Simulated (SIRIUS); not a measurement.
# SiC (P1) in SIRIUS: reference runs

How does SiC come out in PBE? The cell is run as given.

Program: SIRIUS 7.10.0. These are calculated values, not measurements. Logs are shortened: lines on timing, memory, paths and dates and some standing lists are left out, and cuts for length are marked. The log counts tension as positive stress, the text compression.

## 1. The cell of the first run

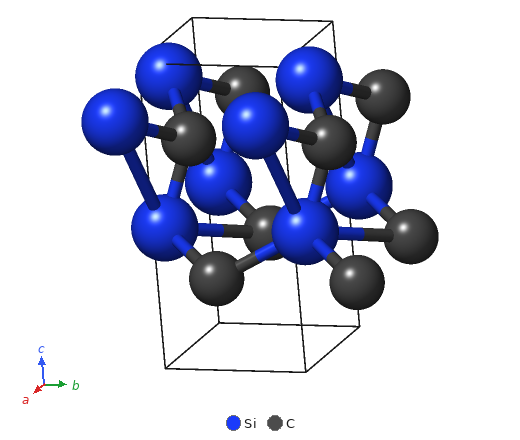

The structure, seen slightly off an axis (silicon blue, carbon dark grey).

## 2. Single point, PBE (a zone-boundary wave of random shape, sigma 0.25 Å)

File sirius.json:

```json
{
  "control": {
    "processing_unit": "cpu",
    "verbosity": 2,
    "num_bands_to_print": 15,
    "print_forces": true,
    "print_stress": true
  },
  "parameters": {
    "electronic_structure_method": "pseudopotential",
    "xc_functionals": ["XC_GGA_X_PBE", "XC_GGA_C_PBE"],
    "gk_cutoff": 9.1,
    "pw_cutoff": 18.2,
    "ngridk": [10, 10, 6],
    "shiftk": [0, 0, 0],
    "smearing": "fermi_dirac",
    "smearing_width": 0.0018374661,
    "num_bands": 15,
    "num_mag_dims": 0,
    "num_dft_iter": 100,
    "energy_tol": 1e-08,
    "density_tol": 1e-06
  },
  "iterative_solver": {
    "type": "davidson",
    "min_tolerance": 1e-09,
    "tolerance_scale": [0.1, 0.25]
  },
  "mixer": {
    "type": "anderson",
    "beta": 0.7,
    "max_history": 8
  },
  "settings": {
    "tol_ne": 1e-10,
    "pseudo_grid_cutoff": 6.5
  },
  "unit_cell": {
    "lattice_vectors": [
      [0.0, -4.108264594936, -4.108264594936],
      [-4.108264594936, 0.0, -4.108264594936],
      [4.108264594936, 4.108264594936, -8.216529189873]
    ],
    "atom_coordinate_units": "lattice",
    "atom_types": ["Si", "C"],
    "atom_files": {
      "Si": "Si.json",
      "C": "C.json"
    },
    "atoms": {
      "Si": [
        [0.59014746, 0.32830016, 0.55365477],
        [0.90985254, 0.17169984, 0.94634523]
      ],
      "C": [
        [0.34512156, 0.45341971, 0.81002602],
        [0.90487844, 0.79658029, 0.43997398]
      ]
    }
  }
}
```

Potentials or basis: PseudoDojo 0.4.1 PBE standard (scalar relativistic).

Command:

```sh
$ upf_to_json Si.upf
$ upf_to_json C.upf
$ OMP_NUM_THREADS=1 sirius.scf --input=sirius.json --output=out.json --task=0
```

Output:

```text
[info] SIRIUS version : 7.10.0
[info] number of MPI ranks           : 1
[info] MPI grid                      : 1 1
[info] maximum number of OMP threads : 1
[fft] FFT context for density and potential
[fft] =====================================
[fft]   comm size                             : 1
[fft]   plane wave cutoff                     : 18.2
[fft]   grid size                             : 36 36 64   total : 82944
[fft]   grid limits                           : -17 18   -17 18   -31 32
[fft]   number of G-vectors within the cutoff : 14146
[fft]   local number of G-vectors             : 14146
[fft]   number of G-shells                    : 2686
[fft] FFT context for coarse grid
[fft] =====================================
[fft]   comm size                             : 1
[fft]   plane wave cutoff                     : 18.2
[fft]   grid size                             : 36 36 64   total : 82944
[fft]   grid limits                           : -17 18   -17 18   -31 32
[fft]   number of G-vectors within the cutoff : 14146
[fft]   local number of G-vectors             : 14146
[fft]   number of G-shells                    : 2686
[unit cell] lattice vectors
[unit cell]   a1 :       0.0000000000     -4.1082645949     -4.1082645949
[unit cell]   a2 :      -4.1082645949      0.0000000000     -4.1082645949
[unit cell]   a3 :       4.1082645949      4.1082645949     -8.2165291899
[unit cell] reciprocal lattice vectors
[unit cell]   b1 :       0.3823503308     -1.1470509923     -0.3823503308
[unit cell]   b2 :      -1.1470509923      0.3823503308     -0.3823503308
[unit cell]   b3 :       0.3823503308      0.3823503308     -0.3823503308
[unit cell] unit cell volume :       277.35449688 [a.u.^3]
[unit cell] 1/sqrt(omega)    :         0.06004577
[unit cell] MT volume        :         0.00000000 ( 0.00%)
[unit cell] IT volume        :       277.35449688 (100.00%)
[unit cell] number of atom types : 2
[unit cell] type id : 0 symbol : Si mt_radius :  15.090000 num_atoms : 2
[unit cell] type id : 1 symbol :  C mt_radius :  12.470000 num_atoms : 2
[unit cell] total number of atoms : 4
[unit cell] number of symmetry classes : 4
[unit cell] number of PAW atoms : 0
[unit cell] atom id  type id  class id             position                      vector_field
[unit cell] ------------------------------------------------------------------------------------------
[unit cell]      0        0        0      0.59015   0.32830   0.55365      0.00000   0.00000   0.00000
[unit cell]      1        0        1      0.90985   0.17170   0.94635      0.00000   0.00000   0.00000
[unit cell]      2        1        2      0.34512   0.45342   0.81003      0.00000   0.00000   0.00000
[... 361 lines left out ...]
[find] total charge          : 16.000000
[find] Energy
[find] --------------------------------------------------------------------------------
[find] valence_eval_sum               :       1.90677482
[find] <rho|V^{XC}>                   :      -8.31752772
[find] <rho|E^{XC}>                   :      -7.68264194
[find] <mag|B^{XC}>                   :       0.00000000
[find] <rho|V^{H}>                    :       7.64972347
[find] one-electron contribution      :       2.57457906 (Ha),       5.14915813 (Ry)
[find] hartree contribution           :       3.82486174
[find] xc contribution                :      -7.68264194
[find] ewald contribution             :     -18.95059721
[find] PAW contribution               :       0.00000000
[find] smearing (-TS)                 :      -0.00015563
[find] SCF correction                 :      -0.00000248
[find] Total energy                   :     -20.23380083 (Ha),     -40.46760166 (Ry)
[find] Free energy (E-TS)             :     -20.23395645 (Ha),     -40.46791291 (Ry)
[find] band gap (eV)                  :       0.00000000
[find] Efermi                         :       0.38871812
[ground_state] === stress tensor components [kbar] ===
[ground_state] === stress_kin ===
[ground_state] -8684.603888 -160.643537   90.484360
[ground_state]  -160.643537-8787.365811   98.064279
[ground_state]    90.484360   98.064279-8757.117149
[ground_state] === stress_har ===
[ground_state] -1292.592501 1094.230374 -992.303312
[ground_state]  1094.230374-1384.206902-1116.091821
[ground_state]  -992.303312-1116.091821-1380.510067
[ground_state] === stress_ewald ===
[ground_state]  8006.158715 1969.843673-1708.515202
[ground_state]  1969.843673 5825.161551 -751.717132
[ground_state] -1708.515202 -751.717132 6270.958668
[ground_state] === stress_vloc ===
[ground_state]   527.845078-3076.873259 2781.135478
[ground_state] -3076.873259 2332.662654 2276.507518
[ground_state]  2781.135478 2276.507518 1958.812569
[ground_state] === stress_xc ===
[ground_state]   721.413379    3.460045   -2.729177
[ground_state]     3.460045  715.526888    0.040008
[ground_state]    -2.729177    0.040008  716.887222
[ground_state] === stress_core ===
[ground_state]  1634.916794   -2.259815    4.997044
[ground_state]    -2.259815 1661.520648  -12.365742
[ground_state]     4.997044  -12.365742 1653.928210
[ground_state] === stress_nonloc ===
[ground_state] -1108.138490   17.229076   -9.522246
[ground_state]    17.229076-1278.425718  110.263879
[ground_state]    -9.522246  110.263879-1228.357799
[ground_state] === stress_us_nl ===
[ground_state] -1108.138490   17.229076   -9.522246
[ground_state]    17.229076-1278.425718  110.263879
[ground_state]    -9.522246  110.263879-1228.357799
[ground_state] === stress_total ===
[ground_state]  -195.000913 -155.013443  163.546946
[ground_state]  -155.013443 -915.126690  604.700989
[ground_state]   163.546946  604.700989 -765.398346
[ground_state] ==== total Forces in Ha/bohr =====
[ground_state] atom:    0, force:      -0.2680313     -0.2757666      0.2291568
[ground_state] atom:    1, force:       0.1077349      0.0155939     -0.0521307
[ground_state] atom:    2, force:       0.1072393      0.3709977     -0.2928830
[ground_state] atom:    3, force:       0.0530520     -0.1108300      0.1158632
[ground_state] ==== ultrasoft contribution from Qij =====
[ground_state] atom:    0, force:       0.0000000      0.0000000      0.0000000
[ground_state] atom:    1, force:       0.0000000      0.0000000      0.0000000
[ground_state] atom:    2, force:       0.0000000      0.0000000      0.0000000
[ground_state] atom:    3, force:       0.0000000      0.0000000      0.0000000
[ground_state] ==== non-local contribution from Beta-projector =====
[ground_state] atom:    0, force:      -0.2193276     -0.2113099      0.1544038
[ground_state] atom:    1, force:       0.0934183     -0.0186752     -0.0204188
[ground_state] atom:    2, force:       0.2002741      0.2172554     -0.2114956
[ground_state] atom:    3, force:      -0.0352597     -0.0614613      0.1091182
[ground_state] ==== contribution from local potential =====
[ground_state] atom:    0, force:       0.8772811      1.0948935     -0.9159493
[ground_state] atom:    1, force:      -1.1825155     -0.8722053      0.9792119
[ground_state] atom:    2, force:      -0.5212759     -1.3151129      1.1246651
[ground_state] atom:    3, force:       0.7865400      1.1621650     -1.2167224
[ground_state] ==== contribution from core density =====
[ground_state] atom:    0, force:       0.0146171      0.0147762     -0.0108905
[ground_state] atom:    1, force:      -0.0083047      0.0000240      0.0028399
[ground_state] atom:    2, force:      -0.0061075     -0.0176067      0.0144065
[ground_state] atom:    3, force:       0.0006569      0.0072538     -0.0091641
[ground_state] ==== Ewald forces from ions =====
[ground_state] atom:    0, force:      -0.9406012     -1.1741257      1.0015920
[ground_state] atom:    1, force:       1.2051367      0.9064504     -1.0137636
[ground_state] atom:    2, force:       0.4343497      1.4864628     -1.2204600
[ground_state] atom:    3, force:      -0.6988851     -1.2187874      1.2326315
[~DFT_ground_state] local op. applied: 185996
[~DFT_ground_state] evp. work count: 57892.9
[~DFT_ground_state] number of iterative solver steps: 20950
```

It took 8.1 min on 1 thread of Arm Neoverse V1, shared host; peak memory 2.1 GiB.

What came out:

| Quantity | Value |
| --- | --- |
| Free energy | -550.5940 eV |
| Pressure | 62.5 GPa |
| Largest force | 24.924 eV/Å |
| Band gap on the k mesh | none (metal or under the smearing width) |

Forces on the atoms (eV/Å):
```
Si  -13.783 -14.180  11.784
Si    5.540   0.802  -2.681
C     5.514  19.077 -15.061
C     2.728  -5.699   5.958
```

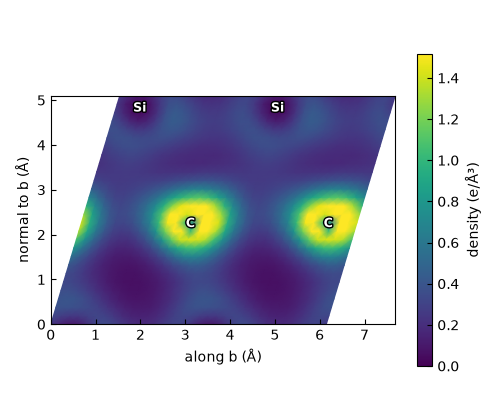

Electron density as the program wrote it (valence pseudo-density with augmentation) in the bc plane at x = 0.905 (fractional), which holds Si and C.

Caveat: the pressure on the cell as given is tens of GPa; forces of over 1 eV/Å show positions far from the minimum, so gaps and moduli don't describe the material at rest.
